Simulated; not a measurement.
Single-point calculation, with input and output: Al3Cu2

The run: single-point calculation of Al3Cu2 (P-3m1, 10 atoms in the cell). Method and program: DFT PBE, scalar-relativistic, plane waves, PAW, no spin polarisation.

The structure derives from a Materials Project entry. It belongs to a series of runs on one base structure; here: the relaxed cell repeated 2 times.

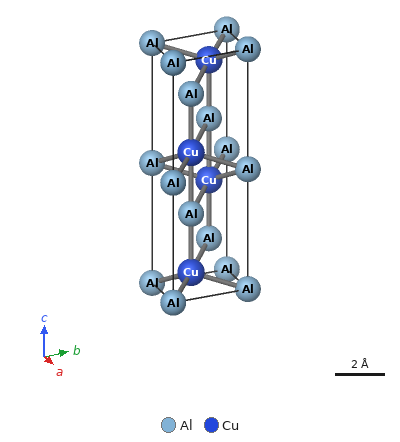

**Figure 1.** The structure as given in the input (ball-and-stick view of the reduced cell, seen slightly off an axis). An atom can appear more than once, as a periodic image. Near neighbours in the periodic cell (some may lie outside the picture): Al has 6 Cu at 2.52 Å; Al has 5 Cu at 2.46 to 2.58 Å; Cu has 8 Al at 2.46 to 2.58 Å.

Input:
```yaml
crystal:
  lattice:
    - [-2.071326167, -3.5876421603, 0.0]
    - [2.071326167, -3.5876421603, 0.0]
    - [0.0, 0.0, 10.0805450924]
  atoms:
    - { symbol: Al, position: [0.0, 0.0, 0.5] }
    - { symbol: Al, position: [0.0, 0.0, 0.0] }
    - { symbol: Al, position: [0.6666666667, 0.6666666667, 0.1755947476] }
    - { symbol: Al, position: [0.6666666667, 0.6666666667, 0.6755947476] }
    - { symbol: Al, position: [0.3333333333, 0.3333333333, 0.3244052524] }
    - { symbol: Al, position: [0.3333333333, 0.3333333333, 0.8244052524] }
    - { symbol: Cu, position: [0.6666666667, 0.6666666667, 0.4200875264] }
    - { symbol: Cu, position: [0.6666666667, 0.6666666667, 0.9200875264] }
    - { symbol: Cu, position: [0.3333333333, 0.3333333333, 0.0799124736] }
    - { symbol: Cu, position: [0.3333333333, 0.3333333333, 0.5799124736] }
basis:
  ecutwfc: 420
kpoints:
  mp_grid: { grid: [13, 13, 5] }
hamiltonian:
  xc: pbe
scf:
  occupations: { method: gaussian, width: 0.15 }
output:
  forces: true
  stress: true
  eigenvalues: true
  write_density: true
  write_potential: true
  elf: true
  volumetric_format: npy
```

Command:
```bash
dft run input.yaml --threads 2 --pin off --max-ram 5120MiB --backend cpu --events-out ev --progress --plain --runs-dir out
```

What the program printed:
```
Engine: dft, x86_64-unknown-linux-gnu
Pseudopotentials: kind: paw
Pseudopotential: Al, paw, valence charge 3, recommended cutoff 420 eV (normal), Al.paw
Pseudopotential: Cu, paw, valence charge 19, recommended cutoff 420 eV (normal), Cu.paw
Functional definition: PBE
  parameter kappa = 0.804
  parameter beta = 0.06672455060314922
  exchange = pbe_x(kappa = kappa, mu = beta*pi^2/3)
  correlation = pbe_c(beta = beta)
Crystal: 10 atoms, lattice volume = 149.821 Å³
Basis set: ecut = 420 eV, 2877 PW (Γ), exchange–correlation on 60×60×144 points (8 copies of the dense FFT grid, shifted against one another)
Bands: 57, of which v1, the nominal top of the filled ones, is band 47 counted from 1 (46 counted from 0)
Symmetry: 24 space group operations
Space group: P-3m1 (ITA 164), of the structure as read, at distance tolerance 5.3e-5 Å
k-points: 91 of 845
Non-local potential: Al, projectors of the file, l = 0: 2, l = 1: 2, l = 2: 1
Non-local potential: Cu, projectors of the file, l = 0: 3, l = 1: 2, l = 2: 3, l = 3: 1
PAW form: soft (Blöchl's): semilocal exchange-correlation on the pseudo side does not see the compensation charge
PAW one-centre angular grid: Al, 110 points (default); XC on 64 Gauss nodes
PAW one-centre angular grid: Cu, 590 points (default); XC on 64 Gauss nodes
Initial density: superposition of atomic densities (neutral atoms: chi_scale 0, normalization atom), corrected by the library's trained network
Initial wavefunctions: pseudopotential atomic-orbital guess
Functional: x = pbe(κ = 0.804, μ = 0.2195149727645171), c = pbe(β = 0.06672455060314922)
SCF iter   1: F=—  HF=-29727.363301 eV  |F-HF|=—  |Δ(HF+E_count)|=         —  Δρ=2.03e-3  dr2=1.27e-2  ethr=1.77e-3  ⟨swp⟩=10.3  Hψ=23806  notcnv=0  defer=1
preconditioner: auto → Kerker (q_TF=auto, 2.524 Å⁻¹)  [metal: Δε(μ)=0.011 eV  Ē_g=7.144 eV  σ=0.150 eV  W_gap=0.04  n_scr=38 (ndim 8)  ℏωp=23.9 eV  f_vac=0.001  D(μ)=2.60/eV (n_scr^D=10)]
SCF iter   2: F=—  HF=-29727.363376 eV  |F-HF|=—  |Δ(HF+E_count)|=   7.46e-5  Δρ=1.46e-3  dr2=7.34e-3  ethr=1.35e-5  ⟨swp⟩=2.0  Hψ=7573  notcnv=0  defer=1
SCF iter   3: F=—  HF=-29727.362350 eV  |F-HF|=—  |Δ(HF+E_count)|=   1.03e-3  Δρ=1.47e-3  dr2=2.07e-3  ethr=7.81e-6  ⟨swp⟩=2.0  Hψ=7368  notcnv=0  defer=1
SCF iter   4: F=—  HF=-29727.361903 eV  |F-HF|=—  |Δ(HF+E_count)|=   4.48e-4  Δρ=3.45e-4  dr2=2.98e-4  ethr=2.20e-6  ⟨swp⟩=2.0  Hψ=6774  notcnv=0  defer=1
SCF iter   5: F=—  HF=-29727.361904 eV  |F-HF|=—  |Δ(HF+E_count)|=   1.39e-6  Δρ=1.50e-4  dr2=3.72e-5  ethr=3.17e-7  ⟨swp⟩=2.0  Hψ=7510  notcnv=0  defer=1
SCF iter   6: F=—  HF=-29727.361897 eV  |F-HF|=—  |Δ(HF+E_count)|=   6.49e-6  Δρ=5.35e-5  dr2=4.02e-6  ethr=3.96e-8  ⟨swp⟩=2.0  Hψ=7666  notcnv=0  defer=1
SCF iter   7: F=—  HF=-29727.361900 eV  |F-HF|=—  |Δ(HF+E_count)|=   2.53e-6  Δρ=4.76e-5  dr2=2.10e-6  ethr=4.27e-9  ⟨swp⟩=2.0  Hψ=7677  notcnv=0  defer=1
SCF iter   8: F=-29727.361900 eV  HF=-29727.361900 eV  |F-HF|=3.43e-8  |Δ(HF+E_count)|=   3.77e-7  Δρ=5.38e-6  dr2=3.64e-8  ethr=1.06e-10  ⟨swp⟩=12.1  Hψ=37093  notcnv=0
SCF 1 converged in 8 iterations: F = -29727.361900 eV  dr2 = 3.64e-8
  greatest PAW one-centre occupation: 1.000 electrons in one spin orbital (limit 2), on the Cu atom at site 9 (counted from 0), in its partial waves of l = 0
```

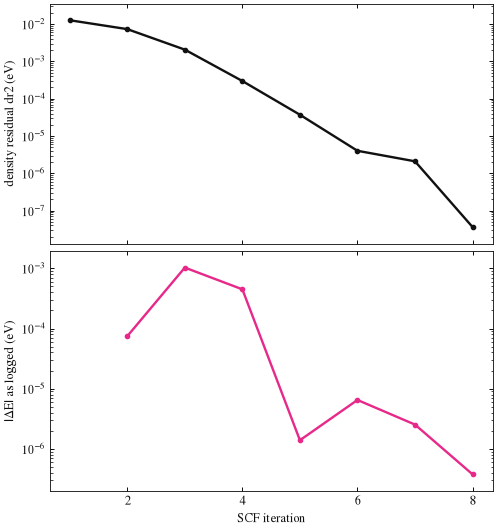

**Figure 2.** Convergence of the self-consistent field: density residual dr2 and size of the energy change against the SCF iteration. The residual falls at every step.

```
SCF converged after 8 iterations
Free energy (F): -29727.361900 eV
Harris-Foulkes:  -29727.361900 eV  (|F-HF|=3.43e-8)
Internal energy: -29727.332570 eV  (E = F + TS)
E sigma→0 (E₀):  -29727.347235 eV
Entropy (-TS):   -0.029330 eV (-2.933 meV/atom)
Fermi energy:    10.875284 eV
--- Per-component energies (eV) ---
  E_band       = -1892.286709
  E_kinetic    = 1338.132388
  E_local      = -23406.077482  (includes V_loc(G=0)·N_el)
  E_nonlocal   = 1598.269473
  E_hartree    = 10508.028720
  E_xc         = -600.469985
  E_vxc        = -641.343329  (∫ρ·V_xc dr)
  E_paw        = -9438.030444  (= ΣΔE_a)
  E_vpaw       = -1797.342460  (= ΣTr[D̂ρ^β])
  E_aug_tail   = 0.001064  (compensation charges beyond the density's cutoff)
  E_ewald      = -9727.186304
  E_smearing   = -0.029330  (= −TS)
  E_closure    = 0.000000  (closes the sum)
  Σ components = -29727.361900   (vs F -29727.361900, Δ=0.00e0)
--- Forces (eV/Å), atoms counted from 1 ---
  atom   1  Al    -0.00000000    -0.00000000     0.00000000
  atom   2  Al     0.00000000    -0.00000000     0.00000000
  atom   3  Al     0.00000000     0.00000000    -0.00038543
  atom   4  Al     0.00000000     0.00000000    -0.00038543
  atom   5  Al    -0.00000000    -0.00000000     0.00038543
  atom   6  Al     0.00000000    -0.00000000     0.00038543
  atom   7  Cu     0.00000000     0.00000000     0.00497437
  atom   8  Cu     0.00000000     0.00000000     0.00497437
  atom   9  Cu     0.00000000    -0.00000000    -0.00497437
  atom  10  Cu     0.00000000    -0.00000000    -0.00497437
  max |Σ_I F_I| component: 5.78e-18 eV/Å
--- Stress (GPa, compression-positive) ---
       -0.094386      -0.000000       0.000000
        0.000000      -0.094386       0.000000
        0.000000       0.000000       0.282576
  P = ⅓ Tr σ = 0.0313 GPa (0.313 kbar)
--- Band table (eV; the first three rows and the last of 91) ---
  k-point 0: bands = ["-103.2881", "-103.2881", "-103.2871", "-103.2870", "-60.6510", "-60.6510", "-60.6461", "-60.6460", "-60.6415", "-60.6415", "-60.6415", "-60.6415", "-60.6359", "-60.6359", "-60.6359", "-60.6359", "-0.1437", "0.8820", "1.8576", "4.6373", "5.1246", "5.6622", "5.6622", "5.6842", "5.7417", "5.7417", "6.0346", "6.0346", "6.0942", "6.0942", "6.5528", "6.5528", "6.6419", "6.7292", "6.7292", "6.8882", "6.8882", "6.9274", "6.9274", "7.3573", "7.3809", "10.7260", "10.7260", "12.0559", "12.0559", "12.2183", "12.2183", "12.2492", "12.2492", "12.6965", "13.2332", "13.2409", "13.2409", "13.2957", "13.6392", "13.8054", "14.1780"]
  k-point 1: bands = ["-103.2881", "-103.2881", "-103.2871", "-103.2871", "-60.6510", "-60.6510", "-60.6461", "-60.6460", "-60.6415", "-60.6415", "-60.6415", "-60.6415", "-60.6359", "-60.6359", "-60.6359", "-60.6359", "-0.0878", "0.6721", "2.1666", "4.2131", "5.3237", "5.6650", "5.6689", "5.6689", "5.7330", "5.7330", "6.0405", "6.0405", "6.0890", "6.0890", "6.5665", "6.5665", "6.6522", "6.7064", "6.7064", "6.8986", "6.8986", "6.9274", "6.9274", "6.9562", "8.1184", "10.7895", "10.7895", "11.6834", "11.6834", "11.7032", "12.2506", "12.2506", "12.4846", "12.4846", "13.2455", "13.3799", "13.3799", "13.3889", "13.6734", "14.0669", "14.4321"]
  k-point 2: bands = ["-103.2881", "-103.2881", "-103.2871", "-103.2871", "-60.6510", "-60.6510", "-60.6461", "-60.6460", "-60.6415", "-60.6415", "-60.6415", "-60.6415", "-60.6359", "-60.6359", "-60.6359", "-60.6359", "0.0776", "0.3429", "2.7862", "3.5052", "5.5031", "5.6071", "5.6872", "5.6872", "5.7115", "5.7115", "6.0559", "6.0559", "6.0746", "6.0746", "6.6044", "6.6044", "6.6566", "6.6566", "6.6879", "6.7697", "6.9153", "6.9153", "6.9250", "6.9250", "9.1624", "10.3913", "10.9778", "10.9778", "11.2822", "11.2822", "12.3422", "12.3422", "12.4634", "12.4634", "13.2825", "13.3392", "13.7710", "13.9158", "13.9164", "13.9164", "14.6749"]
  k-point 90: bands = ["-103.2877", "-103.2877", "-103.2876", "-103.2876", "-60.6497", "-60.6497", "-60.6494", "-60.6494", "-60.6423", "-60.6423", "-60.6380", "-60.6380", "-60.6374", "-60.6374", "-60.6352", "-60.6352", "3.1213", "3.3762", "3.7626", "4.0149", "4.0773", "4.1878", "5.2623", "5.5691", "5.5880", "5.7715", "5.8210", "5.9282", "6.3335", "6.3339", "6.3818", "6.4024", "6.4441", "6.4850", "6.6602", "6.6756", "6.7571", "6.7959", "6.7975", "6.8455", "6.9114", "7.0471", "7.3899", "7.7013", "7.7286", "8.1554", "9.0519", "9.5440", "12.3411", "12.9109", "13.4661", "13.5296", "14.1502", "14.4340", "15.4184", "15.6299", "15.6301"]
```

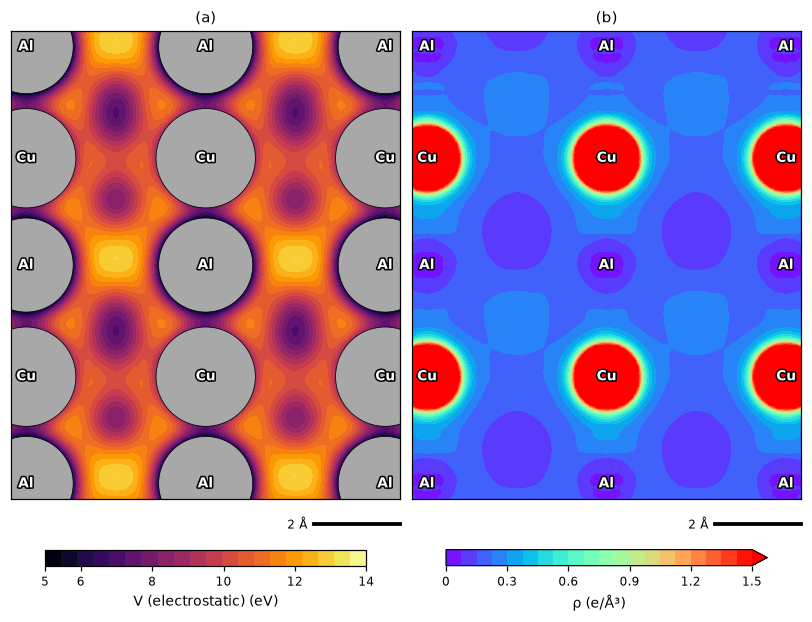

**Figure 3.** (a) electrostatic potential energy of an electron; (b) valence charge density (pseudo) on the (100) plane of the calculation cell. Grey discs, where drawn, cover atomic cores. The section cuts through Al and Cu sites. Al–Cu (2.46 Å): ρ at the midpoint is about 0.31 e/Å³. Al–Cu (2.58 Å): ρ is about 0.25 e/Å³ halfway. Away from the nuclei the density in this plane falls to 0.11 e/Å³ at its lowest. Outside the cores the potential energy rises away from the atoms and is highest about 1.6 Å from the nearest atoms; outside the discs it spans about 8 eV, and its zero is arbitrary. Core electrons are frozen (PAW), so the fields are smoothed inside the atomic spheres.

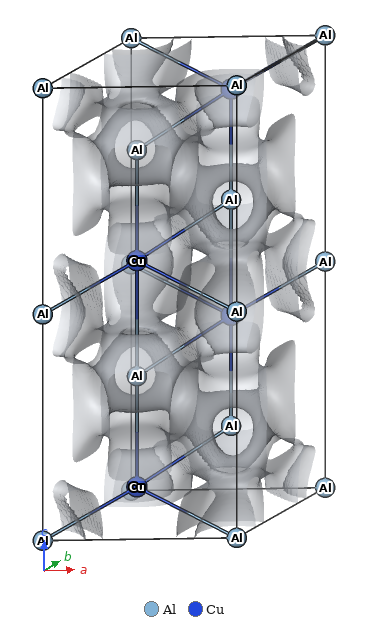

**Figure 4.** Isosurface of the ELF at 0.5 (grey), seen at an oblique angle. Only the valence region is drawn (cores and ρ < 0.01 e/Å³ removed). Sticks mark near contacts. The outline is the calculation cell. The ELF exceeds this value in one network that runs through the whole crystal, counted in one cell of 10 atoms. Along the contacts the grid gives the following. Al–Cu (2.46 Å): the ELF peaks at about 0.70 between the atoms. Al–Cu (2.52 Å): the ELF is about 0.45 at the midpoint, as expected for nearly free electrons, as in a simple metal.

Key numbers:

- outcome: converged
- space group (tolerance 0.01 Å): P-3m1 (164)
- electrons treated: 94
- free energy: −29727.3619 eV
- Fermi energy: 10.875 eV
- gap on the k-point mesh: none (metallic)
- pressure: 0.03 GPa
- largest force (length of the vector): 0.005 eV/Å
- hardware: 2 threads of AMD EPYC (Zen 3), 24 GiB of memory available, shared host
- wall time: 22 s (CPU time 44 s)
- peak memory: 0.85 GiB
